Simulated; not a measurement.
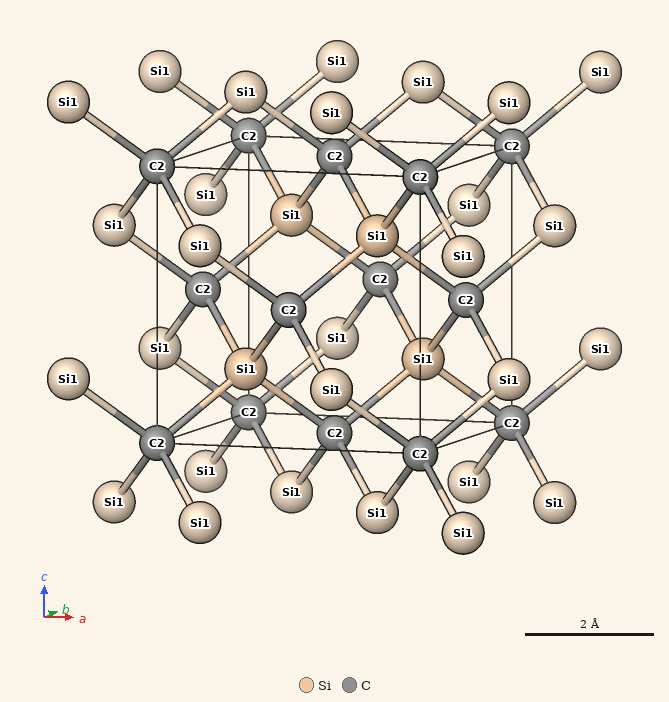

*The structure as given in the input (ball-and-stick view of the cell 4 times as large as that of the calculation, set on its symmetry axes, seen slightly off an axis; neighbours outside the cell are drawn fainter; atoms are numbered from 1 in the order of the input).*

**Run report: SiC, single-point calculation**

SiC (2 atoms in the cell), computed with DFT PBE, scalar-relativistic, plane waves, PAW, no spin polarisation.

The structure derives from a Materials Project entry. Figures and captions count atoms from 1; the log counts them from 0 in places.

**Input**
```yaml
crystal:
  lattice:
    - [0.0, 2.17699662, 2.17699662]
    - [2.17699662, 0.0, 2.17699662]
    - [2.17699662, 2.17699662, 0.0]
  atoms:
    - { symbol: Si, position: [0.75, 0.75, 0.75] }
    - { symbol: C, position: [0.0, 0.0, 0.0] }
basis:
  ecutwfc: 420
kpoints:
  mp_grid: { grid: [8, 8, 8] }
hamiltonian:
  xc: pbe
scf:
  occupations: { method: gaussian, width: 0.1 }
output:
  forces: true
  stress: true
  eigenvalues: true
```

Machine: 8 threads of Intel Xeon @ 2.50GHz (Skylake/Cascade Lake), 189 GiB of memory available, shared host.

Command:
```bash
dft run input.yaml --threads 8 --pin off --max-ram 20480MiB --backend cpu --events-out ev --progress --plain --runs-dir out
```

**Output**
```
Engine: dft, x86_64-unknown-linux-gnu
Pseudopotentials: kind: paw
Pseudopotential: Si, paw, valence charge 4, recommended cutoff 420 eV (normal), Si.paw
Pseudopotential: C, paw, valence charge 4, recommended cutoff 420 eV (normal), C.paw
Functional definition: PBE
  parameter kappa = 0.804
  parameter beta = 0.06672455060314922
  exchange = pbe_x(kappa = kappa, mu = beta*pi^2/3)
  correlation = pbe_c(beta = beta)
Crystal: 2 atoms, lattice volume = 20.635 Å³
Basis set: ecut = 420 eV, 411 PW (Γ), exchange–correlation on 48×48×48 points (8 copies of the dense FFT grid, shifted against one another)
Bands: 8, of which v1, the nominal top of the filled ones, is band 4 counted from 1 (3 counted from 0)
Symmetry: 24 space group operations
Space group: F-43m (ITA 216), of the structure as read, at distance tolerance 2.7e-5 Å
k-points: 29 of 512 (time reversal used)
Non-local potential: Si, projectors of the file, l = 0: 2, l = 1: 2, l = 2: 2
Non-local potential: C, projectors of the file, l = 0: 2, l = 1: 2, l = 2: 1
PAW form: soft (Blöchl's): semilocal exchange-correlation on the pseudo side does not see the compensation charge
PAW one-centre angular grid: Si, 110 points (default); XC on 64 Gauss nodes
PAW one-centre angular grid: C, 110 points (default); XC on 64 Gauss nodes
Initial density: superposition of atomic densities (neutral atoms: chi_scale 0, normalization atom), corrected by the library's trained network
Initial wavefunctions: pseudopotential atomic-orbital guess
Functional: x = pbe(κ = 0.804, μ = 0.2195149727645171), c = pbe(β = 0.06672455060314922)
SCF iter   1: F=—  HF=-887.154668 eV  |F-HF|=—  |Δ(HF+E_count)|=         —  Δρ=2.18e-3  dr2=9.84e-4  ethr=1.77e-3  ⟨swp⟩=5.3  Hψ=1866  notcnv=0
preconditioner: auto → none  [insulator: Δε(μ)=1.334 eV  Ē_g=14.066 eV  σ=0.100 eV  W_gap=1.00  n_scr=0 (ndim 8)  ℏωp=23.1 eV  f_vac=0.000  D(μ)=0.00/eV (n_scr^D=0)  ε∞_Penn≈3.7]
SCF iter   2: F=—  HF=-887.154632 eV  |F-HF|=—  |Δ(HF+E_count)|=   3.54e-5  Δρ=8.19e-4  dr2=8.47e-5  ethr=1.23e-5  ⟨swp⟩=2.1  Hψ=547  notcnv=0
SCF iter   3: F=—  HF=-887.154645 eV  |F-HF|=—  |Δ(HF+E_count)|=   1.29e-5  Δρ=3.57e-4  dr2=6.28e-6  ethr=1.06e-6  ⟨swp⟩=2.6  Hψ=346  notcnv=0
SCF iter   4: F=—  HF=-887.154671 eV  |F-HF|=—  |Δ(HF+E_count)|=   2.61e-5  Δρ=4.03e-5  dr2=3.03e-7  ethr=7.85e-8  ⟨swp⟩=2.2  Hψ=339  notcnv=0
iter 5 did not close the SCF: its close was put off for the readings that it lacked (scf_convergence_deferred on its scf_iter line)
SCF iter   5: F=-887.154671 eV  HF=-887.154671 eV  |F-HF|=1.18e-9  |Δ(HF+E_count)|=   1.13e-7  Δρ=2.96e-6  dr2=1.07e-9  ethr=3.79e-9  ⟨swp⟩=2.2  Hψ=338  notcnv=0
SCF iter   6: F=-887.154671 eV  HF=-887.154671 eV  |F-HF|=3.92e-11  |Δ(HF+E_count)|=   2.03e-9  Δρ=4.15e-7  dr2=2.03e-11  ethr=1.34e-11  ⟨swp⟩=1.6  Hψ=705  notcnv=0
SCF 1 converged in 6 iterations: F = -887.154671 eV  dr2 = 2.03e-11
  greatest PAW one-centre occupation: 0.645 electrons in one spin orbital (limit 2), on the C atom at site 1 (counted from 0), in its partial waves of l = 0
SCF converged after 6 iterations
Free energy (F): -887.154671 eV
Harris-Foulkes:  -887.154671 eV  (|F-HF|=3.92e-11)
Internal energy: -887.154671 eV  (E = F + TS)
E sigma→0 (E₀):  -887.154671 eV
Fermi energy:    10.193496 eV
--- Per-component energies (eV) ---
  E_band       = 28.922108
  E_kinetic    = 135.882074
  E_local      = -104.250685  (includes V_loc(G=0)·N_el)
  E_nonlocal   = 51.882607
  E_hartree    = 32.036292
  E_xc         = -105.553235
  E_vxc        = -109.434990  (∫ρ·V_xc dr)
  E_paw        = -612.105886  (= ΣΔE_a)
  E_vpaw       = -9.229471  (= ΣTr[D̂ρ^β])
  E_aug_tail   = 0.000014  (compensation charges beyond the density's cutoff)
  E_ewald      = -285.045852
  E_smearing   = -0.000000  (= −TS)
  E_closure    = 0.000000  (closes the sum)
  Σ components = -887.154671   (vs F -887.154671, Δ=0.00e0)
--- Forces (eV/Å), atoms counted from 1 ---
  atom   1  Si     0.00000000    -0.00000000     0.00000000
  atom   2  C     -0.00000000     0.00000000     0.00000000
  max |Σ_I F_I| component: 6.94e-17 eV/Å
--- Stress (GPa, compression-positive) ---
        3.896296       0.000000      -0.000000
       -0.000000       3.896296       0.000000
       -0.000000       0.000000       3.896296
  P = ⅓ Tr σ = 3.8963 GPa (38.963 kbar)
--- Band table (eV; the first three rows and the last of 29) ---
  k-point 0: bands = ["-5.9106", "9.5154", "9.5154", "9.5154", "15.7611", "16.8434", "16.8434", "16.8434"]
  k-point 1: bands = ["-5.6052", "8.0308", "9.3145", "9.3145", "16.0033", "17.1946", "17.1946", "17.3668"]
  k-point 2: bands = ["-4.7122", "5.2183", "8.9092", "8.9092", "15.5226", "17.4411", "17.4411", "18.8817"]
  k-point 28: bands = ["-0.6463", "2.4883", "4.5156", "4.8197", "14.7270", "18.9747", "19.0005", "19.2986"]
```

**Key numbers**

```json
{"quantity": "outcome", "value": "converged"}
{"quantity": "space group (tolerance 0.01 Å)", "value": "F-43m (216)"}
{"quantity": "electrons treated", "value": "8"}
{"quantity": "free energy", "value": "−887.1547 eV"}
{"quantity": "Fermi energy", "value": "10.193 eV"}
{"quantity": "gap on the k-point mesh", "value": "1.36 eV"}
{"quantity": "pressure", "value": "3.90 GPa"}
{"quantity": "largest force (length of the vector)", "value": "under 0.001 eV/Å"}
{"quantity": "wall time", "value": "0.63 s (CPU time 1.9 s)"}
{"quantity": "peak memory", "value": "0.31 GiB"}
```
